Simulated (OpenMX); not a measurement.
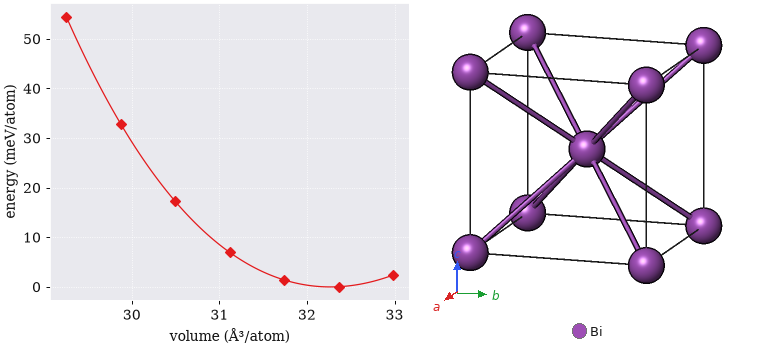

The picture above shows the energy against volume for Bi, space group Im-3m (No. 229). The conventional cell is drawn beside the plot.

Starting cell:
```
CELL_PARAMETERS angstrom
-1.98143 1.98143 1.98143
1.98143 -1.98143 1.98143
1.98143 1.98143 -1.98143
ATOMIC_POSITIONS crystal
Bi 0.00000 0.00000 0.00000
```

Calculation (OpenMX 3.8.5): DFT in numerical atomic orbitals with pseudopotentials, no spin polarisation; energies at scaled volumes of the given cell, shape and fractions fixed, counted from the fit's minimum, third-order Birch-Murnaghan fit. Level: PBE.

```
         setting                                                                                   value
          k mesh                                                                                   9×9×9
     occupations                                                                             Fermi–Dirac
  smearing width                                                                                 0.05 eV
      potentials                                                                     OpenMX 2013 PBE set
program settings  basis quick, basis files Bi Bi8.0-s3p2d2, grid cutoff 6802.85 eV, grid points 36-36-36
```

> What equilibrium volume and bulk modulus follow from the curve?

A third-order Birch–Murnaghan fit gives V0 = 32.27 Å³/atom, B0 = 50.5 GPa and B′ = 5.2.

Keep in mind: few d functions beyond semicore; spin-orbit coupling left out, heavy elements.

Timing: 7 of the runs behind this (PBE single point) took 35 to 47 s of wall time each (median 39 s), on one thread of Arm Neoverse V1. Launch command: `openmx Bi.dat -nt 1 > Bi.std`. The hosts were shared with other jobs.
